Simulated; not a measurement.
# I_C (−1) in a 54-atom cell of SiC (F-43m), part 2 of 2

Wanted: the geometry of I_C at charge −1 in SiC (F-43m), and the states that it brings. We take a cell of 54 host atoms with 1 C taken out and 1 I put in.

Plane-wave PAW DFT, r2SCAN; relaxation and single points of a defect supercell at fixed charge in a uniform background.

So far: The structure; Geometry, r2SCAN.

## 2. Geometry, r2SCAN (continued)

Level of this step: plane-wave PAW DFT, r2SCAN; relaxation of all atoms of a defect supercell at fixed charge in a uniform background; PAW set soft_1.

The steps of the relaxation:

```csv
step,energy less that of the first step (eV),largest force component (eV/Å)
1,0.0000,16.5736
2,-13.7818,7.3895
3,-20.4653,3.9377
4,-21.7319,2.3226
5,-23.3187,0.6736
6,-23.4510,0.3821
7,-23.4766,0.2029
8,-23.4940,0.2508
9,-23.4498,0.7514
10,-23.5439,0.2726
11,-23.5060,0.4212
12,-23.5457,0.3484
13,-23.5671,0.0674
14,-23.5684,0.0225
15,-23.5687,0.0089
```

Relaxation steps 9, 11 were tried and not accepted.

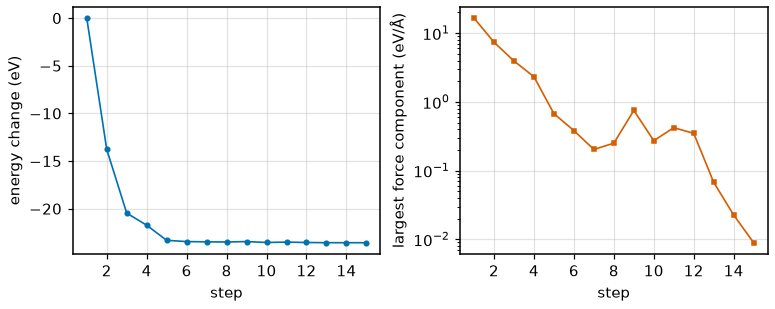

Energy and largest force along the relaxation.

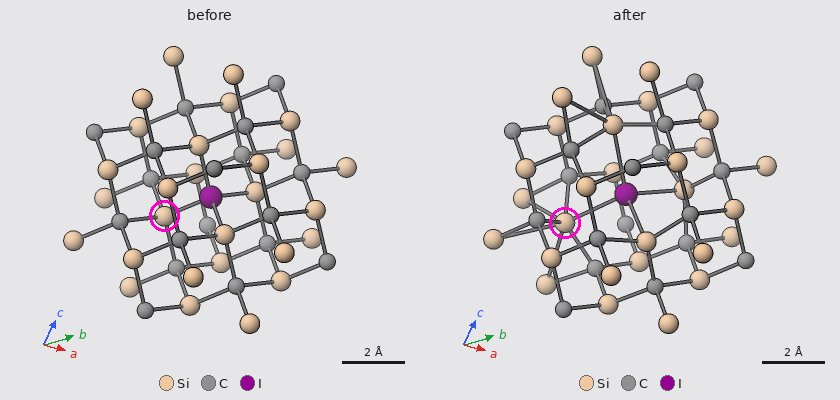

Before and after: the atoms that start within 5 Å of the centre. Si27, which moves most, is ringed if it is among them.

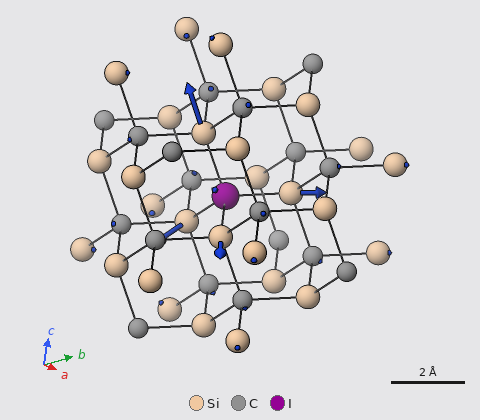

Displacements in the relaxation from the typed sites near the centre, exaggerated, the mean shift taken out; the longest in the cell stands for 0.73 Å.

The atoms that moved most (Å, from the sites as typed, ahead of the random displacement, the mean shift of all atoms taken out):

```csv
atom,dx,dy,dz,length
Si27,-0.426,-0.426,-0.410,0.729
Si29,0.414,0.414,-0.395,0.706
Si45,-0.233,0.237,0.266,0.426
Si33,0.237,-0.233,0.266,0.426
I28,-0.003,-0.003,-0.106,0.106
Si9,-0.050,0.043,0.048,0.082
Si21,0.043,-0.050,0.048,0.081
Si25,0.007,0.007,-0.074,0.074
```

The largest force component ends at 0.0089 eV/Å, within the tolerance of 0.02 eV/Å. The energy fell by 23.57 eV, counted from the randomly displaced start.

Neighbours of I28 at the end:

```csv
atom,distance (Å)
Si45,2.375
Si33,2.376
Si29,2.537
Si27,2.553
C22,3.044
C10,3.044
C24,3.047
C12,3.048
```

Among the atoms that came to bonding distance: Si29–Si7 2.48 Å (from 3.08); Si29–Si19 2.48 Å (from 3.08); Si29–Si25 2.53 Å (from 3.08).

## 3. Single point on the relaxed structure

This run also reports how far each state near the gap is spread.

Contents of qm1.point/input.yaml:

```yaml
crystal:
  checkpoint: "../qm1.relax.run"
  host: checkpoint
total_charge: -1
basis:
  ecutwfc: 500
  xc_grid: 2
hamiltonian:
  xc: r2scan
  pseudopotentials: { kind: paw, paw: { folder: soft_1 } }
kpoints:
  mp_grid: { grid: [2, 2, 2], shift: [0.5, 0.5, 0.5] }
scf:
  occupations: { method: fixed }
  max_iter: 80
output:
  forces: true
  eigenvalues: true
  charged_corrections:
    epsilon: 7.06
    static_epsilon: 10.43
    defect_position: [0.416667, 0.416667, 0.416667]
  eigenstates: { localisation: true }
  populations: true
  band_densities: [{ bands: [v1, v1] }, { bands: [c1, c1] }]
  write_density: true
  write_potential: true
  volumetric_format: npy
checkpoint:
  read: "../qm1.relax.run"
  write: "../qm1.point.run"
  compress: false
  write_wavefunctions: false
  write_every: 100000
```

Run with:

```sh
$ dft run input.yaml --threads 4 --pin off --max-ram 7536MiB --backend cpu --events-out ev --progress --plain --runs-dir out
```

Numbers of over 12 decimals in the logs are rounded to 6 here.

Log:

```text
[...]
crystal.checkpoint: the structure is that of <dir>, a `relax` run, at its step 15: its result, under r2scan at a charge of -1 e; 54 atoms read, 0 with a starting moment; crystal.structure_sha256 for this input is
[...]
Crystal: 54 atoms, lattice volume = 558.142 Å³
Basis set: ecut = 500 eV, 14163 PW (Γ), exchange–correlation on 144×144×144 points (8 copies of the dense FFT grid, shifted against one another)
Bands: 169, of which v1, the nominal top of the filled ones, is band 115 counted from 1 (114 counted from 0)
Symmetry: 1 space group operations
[...]
k-points: 4 of 8 (time reversal used)
[...]
SCF iter   1: F=—  HF=-31319.523993 eV  |F-HF|=—  |Δ(HF+E_count)|=         —  Δρ=7.40e-7  dr2=2.59e-9  dr2_τ=1.25e-10  ethr=3.57e-12  ⟨swp⟩=3.0  Hψ=1588  notcnv=0
[...]
SCF iter   2: F=-31319.523993 eV  HF=-31319.523993 eV  |F-HF|=6.69e-10  |Δ(HF+E_count)|=   1.12e-9  Δρ=4.78e-7  dr2=1.07e-9  dr2_τ=1.53e-11  ethr=1.13e-12  ⟨swp⟩=7.0  Hψ=3214  notcnv=0
SCF 1 converged in 2 iterations: F = -31319.523993 eV  dr2 = 1.07e-9
[...]
SCF converged after 2 iterations
Free energy (F): -31319.523993 eV
[...]
Internal energy: -31319.523993 eV  (E = F + TS)
E sigma→0 (E₀):  -31319.523993 eV
Fermi energy:    12.241489 eV
[...]
--- Forces (eV/Å), atoms counted from 1 ---
  atom   1  Si     0.00203820     0.00175250     0.00461184
  atom   2  C      0.00039907     0.00140909    -0.00257821
  [... 7 atoms left out ...]
  atom  10  C     -0.00198146    -0.00269455    -0.00245993
  [... 1 atom left out ...]
  atom  12  C     -0.00412118    -0.00347764     0.00486700
  [... 3 atoms left out ...]
  atom  16  C      0.00366066    -0.00028500     0.00096493
  [... 7 atoms left out ...]
  atom  24  C     -0.00308504    -0.00339738     0.00427176
  [... 2 atoms left out ...]
  atom  27  Si     0.00037654     0.00041876    -0.00594161
  atom  28  I      0.00693901     0.00569877    -0.00687265
  atom  29  Si    -0.00134075    -0.00117043    -0.00090112
  [... 3 atoms left out ...]
  atom  33  Si    -0.00178888    -0.00511636    -0.00268783
  [... 6 atoms left out ...]
  atom  40  C     -0.00032595     0.00359990    -0.00443678
  [... 4 atoms left out ...]
  atom  45  Si    -0.00486792    -0.00212299    -0.00112728
  [... 9 atoms left out ...]
  max |Σ_I F_I| component: 3.40e-3 eV/Å
--- Charged-cell corrections in eV (Makov–Payne, q = -1.000 e, ε = 7.060 of the electrons, 10.430 with the ions) ---
[...]
E_corr1          = +0.357746  (monopole, q²α_M/2εL)
  F Makov-Payne    = n/a  (the rows are of the electrons' constant alone; dft place-levels tells what screens the charge)
[...]
--- Band table (eV) ---
[...]
[... further k-points left out ...]
--- Löwdin populations: 54 sites ---
  site symbol       q [e]
     0     Si      2.9661
     1      C      4.9903
  [... 7 atoms left out ...]
     9      C      5.0145
  [... 1 atom left out ...]
    11      C      5.0115
  [... 3 atoms left out ...]
    15      C      4.9942
  [... 7 atoms left out ...]
    23      C      5.0116
  [... 2 atoms left out ...]
    26     Si      3.2766
    27      I     16.3487
    28     Si      3.2564
  [... 3 atoms left out ...]
    32     Si      3.1028
  [... 6 atoms left out ...]
    39      C      4.9942
  [... 4 atoms left out ...]
    44     Si      3.1027
  [... 9 atoms left out ...]
  spilling = 0.011888 (of n_electrons = 230.000000)
--- Band densities, each state counted as filled ---
  window                                       electrons  max residual (eV)  cut levels
  bands: [v1, v1]                               2.000000             2.4e-9           0
  bands: [c1, c1]                               2.000000             5.8e-5           0
```

Wall time 26 s (4 threads of Arm Neoverse V1, shared host); peak memory 2.5 GiB.

States next to the filling edge at the first k-point, on the run's own zero (eigenstates.tsv). The participation number counts the atoms that a state is spread over, of 54; bands count from 0.

```csv
spin,band,energy (eV),occupation,participation,largest share on,share
both,109,9.382,2.00,17.8,I28,0.12
both,110,9.434,2.00,36.1,I28,0.05
both,111,9.863,2.00,37.5,I28,0.05
both,112,9.950,2.00,24.1,I28,0.11
both,113,11.328,2.00,24.1,Si27,0.11
both,114,11.819,2.00,24.8,Si29,0.12
both,115,12.511,0.00,36.6,Si33,0.06
both,116,12.754,0.00,33.9,Si45,0.08
both,117,13.231,0.00,45.2,Si5,0.04
both,118,13.319,0.00,41.4,I28,0.05
both,119,13.434,0.00,46.9,Si1,0.03
```

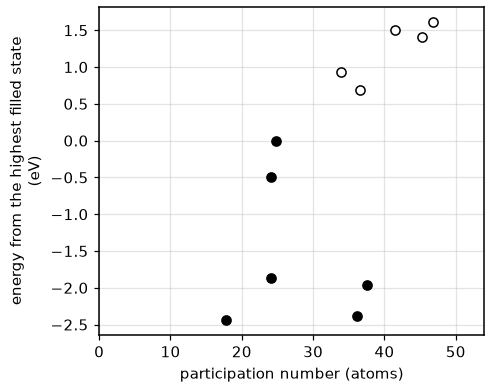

States next to the filling edge at the first k-point: energy against spread. Filled marks are occupied, open marks empty.

Under r2SCAN at the first k-point of a 2×2×2 shifted mesh, the highest filled state is spread over 25 of 54 atoms, and the lowest empty one, 0.69 eV above it, is spread over 37 of 54 atoms.

Löwdin populations of the atoms near the centre, and their excess over far atoms of the same element, which can also hold differences between inequivalent host sites (the log counts sites from 0):

```csv
atom,distance from the centre (Å),electrons,excess
I28,0.11,16.349,-
Si33,2.30,3.103,0.129
Si45,2.31,3.103,0.129
Si29,2.59,3.256,0.282
Si27,2.62,3.277,0.303
C16,3.11,4.994,0.004
C40,3.12,4.994,0.004
C12,3.12,5.012,0.022
```

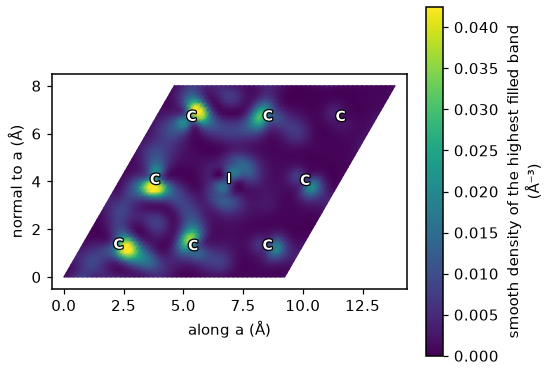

Smooth density of the highest filled band in the ac plane at fractional y = 0.417, through the centre, with atoms of C and I within 0.45 Å of it.

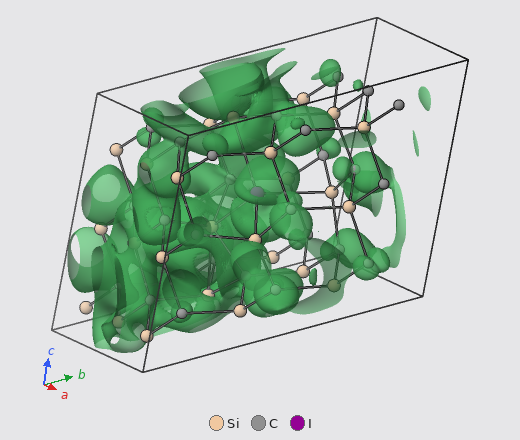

Surface of smooth density of the highest filled band = 0.0041 Å⁻³, which holds about 70 % of the integral of its size.

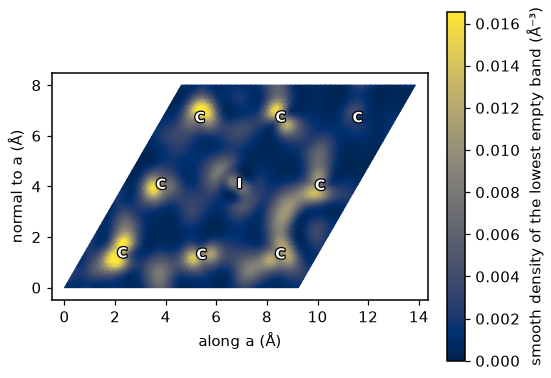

Smooth density of the lowest empty band in the ac plane at fractional y = 0.417, through the centre, with atoms of C and I within 0.45 Å of it.

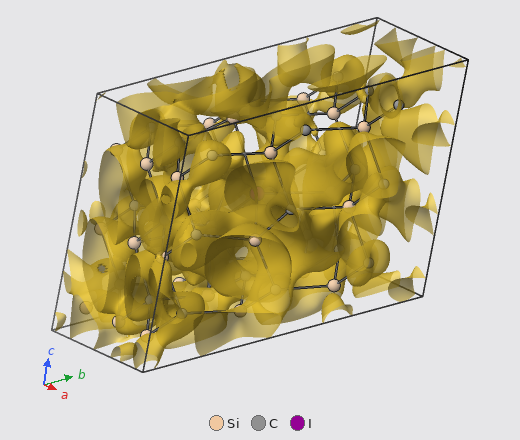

Surface of smooth density of the lowest empty band = 0.0034 Å⁻³, which holds about 70 % of the integral of its size.

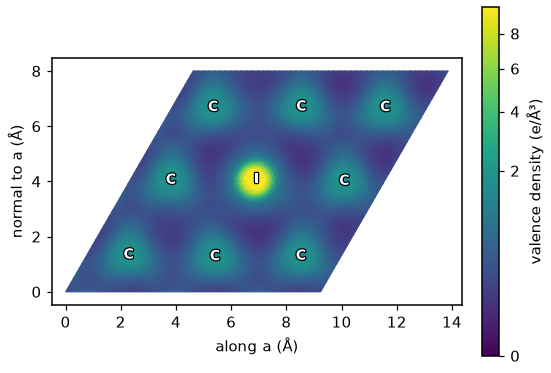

Valence density in the ac plane at fractional y = 0.417, through the centre, with atoms of C and I within 0.45 Å of it. It is the smooth field of the valence electrons, not physical close to the nuclei. The colour scale is stretched toward low values.

From the caveats of place-levels on the r2SCAN run of this state at a 2×2×2 shifted mesh, each cut to its opening words:

- charge −1: it parts from the run at its places by a charge that spreads by about 2.1 Å along one vector (1.3 Å or more is wide), by its potential at epsilon 7.06, taken [...]
- charge −1: a band-filling correction moves a carrier to the host's band edge, which changes its energy by -0.654 eV
- charge −1: its alignment with the host at atomic sites is doubtful: the mean over the far sites moves by +0.0909 eV from their farther parts to their nearer, more than [...]

## 4. Summary of results

```json
{"charge": "−1", "total moment": "none, the run has no spin polarisation", "energy gained in the first finished relaxation of this state as set up": "23.57 eV, from the randomly displaced start", "largest displacement from the ideal sites": "0.73 Å", "neighbours of I28": "Si 2.38, Si 2.38, Si 2.54, Si 2.55, C 3.04, C 3.04, C 3.05, C 3.05 Å", "move of I28 off its site": "0.11 Å", "highest filled state at the first k-point": "spread over 25 of 54 atoms", "lowest empty state at the first k-point": "0.69 eV above it, spread over 37 of 54 atoms"}
```

**Reading.** At charge −1 the cell relaxes by 23.57 eV from its start (a figure that depends in part on that start) in its first finished relaxation; after the last one (r2SCAN) atoms stand up to 0.73 Å from the ideal sites; at the first k-point the highest filled state is spread over 25 of 54 atoms and the lowest empty one lies 0.69 eV above it. place-levels (r2SCAN) holds charge −1 at 0 μB (lowest) and 2 μB (0.08 eV over the lowest), and puts (0/−1) at 1.88 eV (with band filling) (no change of the lowest state) above the valence top, with a gap of 1.71 eV. The energy fell by 23.569 eV from the randomly displaced start; against the sites as typed, Si27 ends farthest off, by 0.73 Å, once the mean shift is taken out. Against a neutral run at the same places, place-levels reads the difference in charge as wide (2.14 Å where it is widest against the cell, wide from 1.31 Å); the carrier so read can be that of either run. Under r2SCAN at a 2×2×2 shifted mesh, the place-levels run that reads this state adds a band-filling term of -0.65 eV, which it does where it finds carriers beyond a band edge of the host. What this leaves open: r2SCAN makes the gap too small and tends to spread out bound carriers; spin–orbit coupling, which can matter with heavy atoms, is left out.

[Logs are printed without paths, hosts, clocks, repeated set-up lines and the standing remarks that a program may print on its own settings, such as how far it seeks lower states.]

[Hosts, paths, dates, database ids (printed as entryN), source tags and the programs' standing remarks are cut or masked in the printed files.]

[A defect's name tells the site on which it was built; relaxed atoms can leave that site.]

[For some hosts the program warned that the k-mesh of the response run may be too coarse for force constants and the static dielectric constant; such warnings are not shown here.]
